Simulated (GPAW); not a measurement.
# Optical spectrum of InP, level by level

Settings are changed, step by step, from a base run on InP. The cell comes from an older database entry, whose edges can differ from later determinations, mostly by under a per cent.

Program: GPAW 26.7.0. Level of theory: DFT, PBE, plane-wave PAW (GPAW data sets), scalar-relativistic, RPA, optical limit. Results are calculated unless marked as measured.

The database entry behind the starting cell differs from later determinations by our own check (0.1 to 0.3 % short, probably kX units), so it need not match the best structure at ambient conditions.

**1. The starting structure**

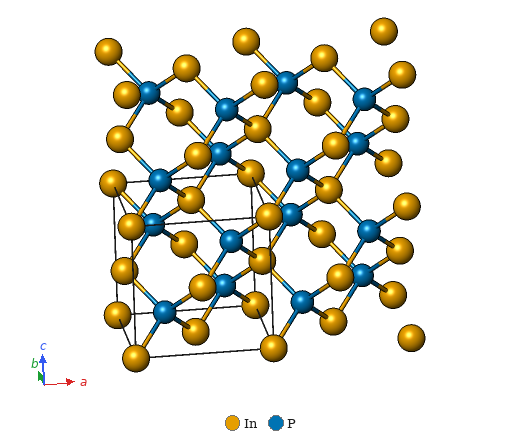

The starting structure, seen slightly off an axis (indium orange, phosphorus blue). 2×1×2 cells are drawn. This picture shows the conventional cell, with its axes. Bonds to atoms that aren't drawn are left out. Some periodic images of atoms are drawn too.

Structure file:

```cif
data_structure
_symmetry_space_group_name_H-M 'P 1'
_symmetry_Int_Tables_number 1
_cell_length_a 4.1444
_cell_length_b 4.1444
_cell_length_c 4.1444
_cell_angle_alpha 60.000
_cell_angle_beta 60.000
_cell_angle_gamma 60.000
_cell_volume 50.33
loop_
_atom_site_label
_atom_site_type_symbol
_atom_site_fract_x
_atom_site_fract_y
_atom_site_fract_z
_atom_site_occupancy
In1 In 0.00000 0.00000 0.00000 1
P2 P 0.75000 0.75000 0.75000 1
```

**2. Bands for the response**

At the fixed density, many empty bands are solved on the mesh of the response, since the spectrum sums over them.

This step: DFT, PBE, plane-wave PAW (GPAW data sets), scalar-relativistic, bands at fixed density (GPAW 26.7.0).

Contents of nscf.py:

```python
from ase.dft.bandgap import bandgap
from gpaw import GPAW, FermiDirac

calc = GPAW('gs.gpw').fixed_density(kpts={'size': (12, 12, 12), 'gamma': True}, nbands=44, convergence={'bands': 38},
                                    occupations=FermiDirac(0.001), txt='nscf.txt')
print('gap (eV)', bandgap(calc, output=None)[0])
print('direct gap (eV)', bandgap(calc, direct=True, output=None)[0])
print('top band over the Fermi level (eV)', min(calc.get_eigenvalues(kpt=k)[37] for k in range(len(calc.get_ibz_k_points()))) - calc.get_fermi_level())
calc.write('full.gpw', mode='all')
```

Command:

```sh
OMP_NUM_THREADS=1 python nscf.py
```

Numbers of over 12 decimals in the logs are rounded to 6 here.

The program printed:

```text
Diagonalizing LCAO Hamiltonian
Converting LCAO to pw mode
convergence criteria:
- Maximum integral of absolute [eigenst]ate change: 4e-08 eV^2 / valence electron
maximum number of iterations: 150

SCF iterations
|iter     |      energy | eigst |  dens |
|iter:   1||             | +3.73 |       |
|iter:   2||             | +2.25 |       |
|iter:   3||             | +1.28 |       |
[...]
|iter:  13||             | -6.70 |       |
|iter:  14||             | -7.27 |       |
|iter:  15||             | -7.77c|       |
SCF steps: 15
  __  _  _
 | _ |_)|_||  |
 |__||  | ||/\| - 26.7.0

Versions:
  Python: 3.12.14
  ASE:    3.29.0
  Numpy:  2.5.5
  Scipy:  1.18.1
  Libxc:  7.0.0

Input parameters:
  mode=PW(ecut=550.0),
  convergence={'bands': 38},
  gpts=array([24, 24, 24]),
  kpts=MonkhorstPack(size=(12, 12, 12), gamma=True),
  maxiter=150,
  nbands=44,
  occupations=Occupations(name='fermi-dirac', width=0.001, fixmagmom=False),
  parallel={},
  xc=XC(name='PBE')

--- standard output ---
gap (eV) 0.710206
direct gap (eV) 0.710206
top band over the Fermi level (eV) 31.822789
```

Elapsed: 2.1 min, on 1 thread of Arm Neoverse V1, shared host; peak memory 0.25 GiB.

Numbers from this step:

* gap on the k-mesh: 0.7102 eV
* direct gap on the mesh: 0.7102 eV

**3. Dielectric function, RPA**

Transitions between filled and empty bands, summed over the zone, give the optical response, so mesh, band count and broadening shape it.

The induced potential is part of this response.

This step: DFT, PBE, plane-wave PAW (GPAW data sets), scalar-relativistic, RPA, optical limit (GPAW 26.7.0).

Contents of df.py:

```python
from gpaw.response.df import DielectricFunction

df = DielectricFunction('full.gpw', frequencies={'type': 'nonlinear', 'domega0': 0.03, 'omega2': 8},
                        ecut=70,
                        eta=0.12,
                        nbands=38,
                        txt='df.txt')
for direction in ['x']:
    df.get_dielectric_function(xc='RPA', direction=direction, filename=f'df_{direction}.csv')
```

Command:

```sh
OMP_NUM_THREADS=1 python df.py
```

The program printed:

```text
Using integrator: PointIntegrator
NonLinearFrequencyDescriptor(from 0.000 to 49.845 eV, 465 points)
Nonperiodic BCs:  [False False False]
Using integrator: PointIntegrator
NonLinearFrequencyDescriptor(from 0.000 to 49.845 eV, 465 points)
Nonperiodic BCs:  [False False False]

Calculating chi0 body with:
    Ground state adapter containing:
    Number of spins: 1
    Number of kpoints: 1728
    Number of irreducible kpoints: 72
    Number of completely occupied states: 9
    Number of partially occupied states: 9

    Linear response parametrization:
    q_c: [0.0, 0.0, 0.0]
[...]
Calculating chi0 optical extensions with:
    Ground state adapter containing:
    Number of spins: 1
    Number of kpoints: 1728
    Number of irreducible kpoints: 72
    Number of completely occupied states: 9
    Number of partially occupied states: 9

    Linear response parametrization:
    Number of frequency points: 465
    Planewave cutoff: 70.0
    Number of bands: 38
    Number of planewaves: 59
    Broadening (eta): 0.12
Integrating chi0 head and wings.

Symmetries of q_c:
    Direct symmetries (Uq -> q): 24
    Indirect symmetries (TUq -> q): 24
In total 48 allowed symmetries.

72 groups of equivalent kpoints. 95.833333% reduction.

Integral kind: spectral function wings
```

Run time: 17 s. Hardware: 1 thread; peak memory 0.3 GiB.

This step gave:

| Property | Result |
| --- | --- |
| electronic dielectric constant ε∞, mean over x, y and z (by symmetry where fewer were run) | 11.00 |

The Im ε, E ∥ x has structure finer than the step of the table below, so its rows give means over 1 eV, whole bins alone (the curve runs from 0 to 14.0 eV). Peaks (eV: height): 0.7: 3.41, 2.5: 10.1, 3.1: 11.1, 4.3: 16.9.

Sum at mesh points, not converged in k; values under the direct gap are tails of Lorentzian lines. Table of Im ε, E ∥ x by photon energy; means over each step:

```
photon energy (eV)  Im ε, E ∥ x
                 1         1.92
                 2         4.50
                 3         8.47
                 4         12.3
                 5         11.0
                 6         7.07
                 7         3.89
                 8         2.57
                 9         1.79
                10         1.37
                11        0.886
                12        0.590
                13        0.531
```

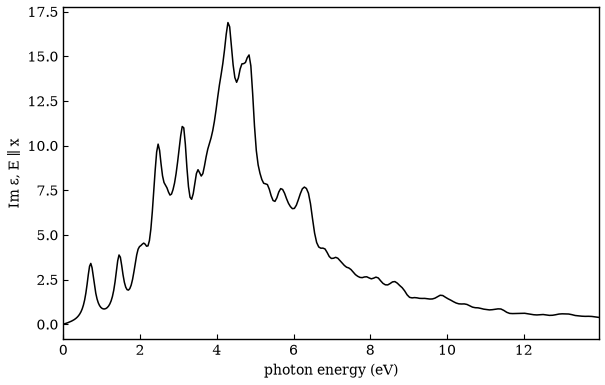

Im ε, E ∥ x, plotted against photon energy.

**4. Scissors of 2 eV**

A scissors shift moves all empty bands up rigidly, as a cheap stand-in for the quasiparticle correction.

df.py: that of step 3 with these lines changed.

```diff
@@ -6,2 +6,3 @@
                         nbands=38,
+                        eshift=2,
                         txt='df.txt')
```

Command:

```sh
OMP_NUM_THREADS=1 python df.py
```

The program printed:

```text
Using integrator: PointIntegrator
NonLinearFrequencyDescriptor(from 0.000 to 49.845 eV, 465 points)
Nonperiodic BCs:  [False False False]
Using integrator: PointIntegrator
NonLinearFrequencyDescriptor(from 0.000 to 49.845 eV, 465 points)
Nonperiodic BCs:  [False False False]

Calculating chi0 body with:
    Ground state adapter containing:
    Number of spins: 1
    Number of kpoints: 1728
    Number of irreducible kpoints: 72
    Number of completely occupied states: 9
    Number of partially occupied states: 9

    Linear response parametrization:
    q_c: [0.0, 0.0, 0.0]
[...]
Calculating chi0 optical extensions with:
    Ground state adapter containing:
    Number of spins: 1
    Number of kpoints: 1728
    Number of irreducible kpoints: 72
    Number of completely occupied states: 9
    Number of partially occupied states: 9

    Linear response parametrization:
    Number of frequency points: 465
    Planewave cutoff: 70.0
    Number of bands: 38
    Number of planewaves: 59
    Broadening (eta): 0.12
Integrating chi0 head and wings.

Symmetries of q_c:
    Direct symmetries (Uq -> q): 24
    Indirect symmetries (TUq -> q): 24
In total 48 allowed symmetries.

72 groups of equivalent kpoints. 95.833333% reduction.

Integral kind: spectral function wings
```

Run time: 16 s. Hardware: 1 thread; peak memory 0.3 GiB.

Read-outs, printed or worked out from the files:

| Item | Value |
| --- | --- |
| electronic dielectric constant ε∞, mean over x, y and z (by symmetry where fewer were run) | 7.178 |
| main peak of Im epsilon, first axis | 6.299 eV |

The Im ε has structure finer than the step of the table below, so its rows give means over 1 eV, whole bins alone (the curve runs from 0 to 14.0 eV). Peaks (eV: height): base run 0.7: 3.41, 2.5: 10.1, 3.1: 11.1, 4.3: 16.9; scissors of 2 eV 2.7: 3.45, 4.5: 10.1, 5.1: 11.2, 6.3: 16.9.

The runs together. Table of Im ε by photon energy; means over each step:

```
photon energy (eV)  base run  scissors of 2 eV
                 1      1.92            0.0616
                 2      4.50             0.298
                 3      8.47              2.01
                 4      12.3              4.57
                 5      11.0              8.57
                 6      7.07              12.4
                 7      3.89              11.2
                 8      2.57              7.20
                 9      1.79              4.01
                10      1.37              2.65
                11     0.886              1.86
                12     0.590              1.42
                13     0.531             0.925
```

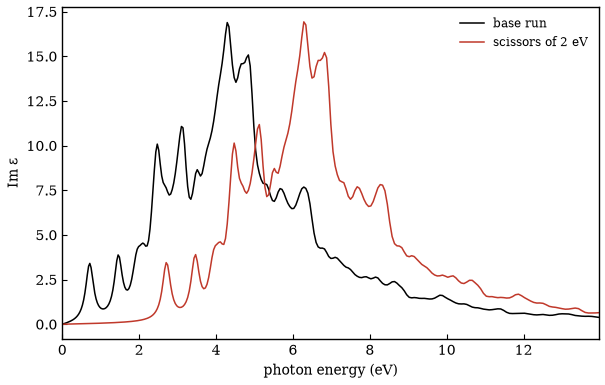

Im ε against photon energy.

ε∞ goes from 11.0 to 7.18, at about the same cost with the bands' step included (this step alone took 16 s, against 17 s).

**5. Scissors of 3 eV**

df.py: that of step 4 with these lines changed.

```diff
@@ -6,3 +6,3 @@
                         nbands=38,
-                        eshift=2,
+                        eshift=3,
                         txt='df.txt')
```

Command:

```sh
OMP_NUM_THREADS=1 python df.py
```

The program printed:

```text
Using integrator: PointIntegrator
NonLinearFrequencyDescriptor(from 0.000 to 49.845 eV, 465 points)
Nonperiodic BCs:  [False False False]
Using integrator: PointIntegrator
NonLinearFrequencyDescriptor(from 0.000 to 49.845 eV, 465 points)
Nonperiodic BCs:  [False False False]

Calculating chi0 body with:
    Ground state adapter containing:
    Number of spins: 1
    Number of kpoints: 1728
    Number of irreducible kpoints: 72
    Number of completely occupied states: 9
    Number of partially occupied states: 9

    Linear response parametrization:
    q_c: [0.0, 0.0, 0.0]
[...]
Calculating chi0 optical extensions with:
    Ground state adapter containing:
    Number of spins: 1
    Number of kpoints: 1728
    Number of irreducible kpoints: 72
    Number of completely occupied states: 9
    Number of partially occupied states: 9

    Linear response parametrization:
    Number of frequency points: 465
    Planewave cutoff: 70.0
    Number of bands: 38
    Number of planewaves: 59
    Broadening (eta): 0.12
Integrating chi0 head and wings.

Symmetries of q_c:
    Direct symmetries (Uq -> q): 24
    Indirect symmetries (TUq -> q): 24
In total 48 allowed symmetries.

72 groups of equivalent kpoints. 95.833333% reduction.

Integral kind: spectral function wings
```

Elapsed: 16 s, on 1 thread; peak memory 0.3 GiB.

Numbers from this step:

```
electronic dielectric constant ε∞, mean over x, y and z (by symmetry where fewer were run) : 6.296
main peak of Im epsilon, first axis                                                        : 7.303 eV
```

The Im ε has structure finer than the step of the table below, so its rows give means over 1 eV, whole bins alone (the curve runs from 0 to 14.0 eV). Peaks (eV: height): base run 0.7: 3.41, 2.5: 10.1, 3.1: 11.1, 4.3: 16.9; scissors of 3 eV 3.7: 3.45, 5.5: 10.1, 6.1: 11.2, 7.3: 16.9.

The runs together. The Im ε by photon energy; means over each step:

```
photon energy (eV)  base run  scissors of 3 eV
                 1      1.92            0.0315
                 2      4.50            0.0809
                 3      8.47             0.312
                 4      12.3              2.01
                 5      11.0              4.59
                 6      7.07              8.60
                 7      3.89              12.5
                 8      2.57              11.2
                 9      1.79              7.24
                10      1.37              4.05
                11     0.886              2.69
                12     0.590              1.88
                13     0.531              1.44
```

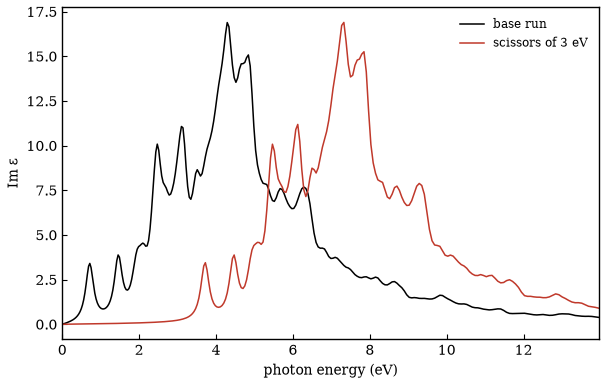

Im ε against photon energy.

ε∞ goes from 11.0 to 6.30, at about the same cost with the bands' step included (this step alone took 16 s, against 17 s).

**6. ALDA kernel**

ALDA on top of RPA lets exchange and correlation respond too.

This step: DFT, PBE, plane-wave PAW (GPAW data sets), scalar-relativistic, linear-response TDDFT with the ALDA kernel, optical limit (GPAW 26.7.0).

Contents of df.py:

```python
from gpaw.response.df import DielectricFunction

df = DielectricFunction('full.gpw', frequencies={'type': 'nonlinear', 'domega0': 0.03, 'omega2': 8},
                        ecut=70,
                        eta=0.12,
                        nbands=38,
                        txt='df.txt')
for direction in ['x']:
    df.get_dielectric_function(xc='ALDA', direction=direction, filename=f'df_{direction}.csv')
```

Command:

```sh
OMP_NUM_THREADS=1 python df.py
```

The program printed:

```text
Using integrator: PointIntegrator
NonLinearFrequencyDescriptor(from 0.000 to 49.845 eV, 465 points)
Nonperiodic BCs:  [False False False]
Using integrator: PointIntegrator
NonLinearFrequencyDescriptor(from 0.000 to 49.845 eV, 465 points)
Nonperiodic BCs:  [False False False]

Calculating chi0 body with:
    Ground state adapter containing:
    Number of spins: 1
    Number of kpoints: 1728
    Number of irreducible kpoints: 72
    Number of completely occupied states: 9
    Number of partially occupied states: 9

    Linear response parametrization:
    q_c: [0.0, 0.0, 0.0]
[...]
Calculating chi0 optical extensions with:
    Ground state adapter containing:
    Number of spins: 1
    Number of kpoints: 1728
    Number of irreducible kpoints: 72
    Number of completely occupied states: 9
    Number of partially occupied states: 9

    Linear response parametrization:
    Number of frequency points: 465
    Planewave cutoff: 70.0
    Number of bands: 38
    Number of planewaves: 59
    Broadening (eta): 0.12
Integrating chi0 head and wings.

Symmetries of q_c:
    Direct symmetries (Uq -> q): 24
    Indirect symmetries (TUq -> q): 24
In total 48 allowed symmetries.

72 groups of equivalent kpoints. 95.833333% reduction.

Integral kind: spectral function wings
```

Run time: 18 s. Hardware: 1 thread; peak memory 0.77 GiB.

This step gave:

| Property | Result |
| --- | --- |
| electronic dielectric constant ε∞, mean over x, y and z (by symmetry where fewer were run) | 11.54 |

The Im ε has structure finer than the step of the table below, so its rows give means over 0.5 eV, whole bins alone (the curve runs from 0 to 14.0 eV). Peaks (eV: height): base run 0.72: 3.41, 2.47: 10.1, 3.10: 11.1, 4.29: 16.9; ALDA kernel 0.72: 3.49, 2.47: 11.0, 3.10: 12.2, 4.29: 18.4.

The runs together. Table of Im ε by photon energy; means over each step:

```
photon energy (eV)  base run  ALDA kernel
               0.5      1.38         1.42
               1.0      1.32         1.37
               1.5      2.56         2.72
               2.0      3.91         4.26
               2.5      8.02         8.78
               3.0      9.01         9.90
               3.5      8.19         9.03
               4.0      12.5         13.9
               4.5      14.9         15.7
               5.0      11.2         11.0
               5.5      7.38         7.45
               6.0      6.91         7.05
               6.5      5.91         5.68
               7.0      3.83         3.71
               7.5      3.01         2.92
               8.0      2.60         2.53
               8.5      2.30         2.25
               9.0      1.70         1.66
               9.5      1.45         1.47
              10.0      1.44         1.43
              10.5      1.08         1.04
              11.0     0.852        0.827
              11.5     0.736        0.702
              12.0     0.593        0.573
              12.5     0.524        0.516
              13.0     0.561        0.553
              13.5     0.467        0.442
```

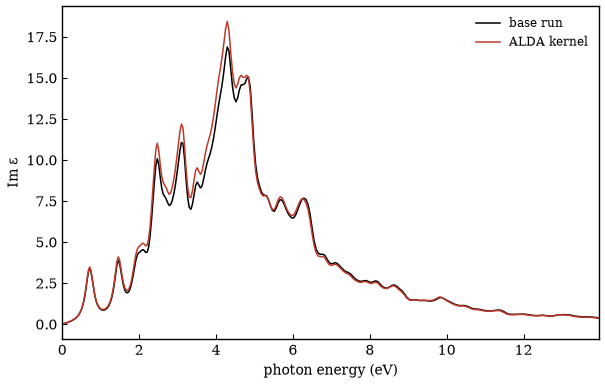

Im ε, plotted against photon energy.

ε∞ goes from 11.0 to 11.5, at about the same cost with the bands' step included (this step alone took 18 s, against 17 s).

**7. ALDA kernel with scissors of 0.5 eV**

The adiabatic LDA kernel adds short-range exchange and correlation to the response; in crystals it binds no excitons.

df.py: that of step 6 with these lines changed.

```diff
@@ -6,2 +6,3 @@
                         nbands=38,
+                        eshift=0.5,
                         txt='df.txt')
```

Command:

```sh
OMP_NUM_THREADS=1 python df.py
```

The program printed:

```text
Using integrator: PointIntegrator
NonLinearFrequencyDescriptor(from 0.000 to 49.845 eV, 465 points)
Nonperiodic BCs:  [False False False]
Using integrator: PointIntegrator
NonLinearFrequencyDescriptor(from 0.000 to 49.845 eV, 465 points)
Nonperiodic BCs:  [False False False]

Calculating chi0 body with:
    Ground state adapter containing:
    Number of spins: 1
    Number of kpoints: 1728
    Number of irreducible kpoints: 72
    Number of completely occupied states: 9
    Number of partially occupied states: 9

    Linear response parametrization:
    q_c: [0.0, 0.0, 0.0]
[...]
Calculating chi0 optical extensions with:
    Ground state adapter containing:
    Number of spins: 1
    Number of kpoints: 1728
    Number of irreducible kpoints: 72
    Number of completely occupied states: 9
    Number of partially occupied states: 9

    Linear response parametrization:
    Number of frequency points: 465
    Planewave cutoff: 70.0
    Number of bands: 38
    Number of planewaves: 59
    Broadening (eta): 0.12
Integrating chi0 head and wings.

Symmetries of q_c:
    Direct symmetries (Uq -> q): 24
    Indirect symmetries (TUq -> q): 24
In total 48 allowed symmetries.

72 groups of equivalent kpoints. 95.833333% reduction.

Integral kind: spectral function wings
```

Run time: 18 s. Hardware: 1 thread; peak memory 0.77 GiB.

Numbers from this step:

```
electronic dielectric constant ε∞, mean over x, y and z (by symmetry where fewer were run) : 9.935
```

(Continued in part 2 of 2.)

[Machine, clock and banner lines and Python warnings are left out of the logs.]

[Logs are printed without paths, hosts, clocks, repeated set-up lines and the standing remarks that a program may print on its own settings, such as how far it seeks lower states.]

[Hosts, paths, dates, database ids (printed as entryN), source tags and the programs' standing remarks are cut or masked in the printed files.]
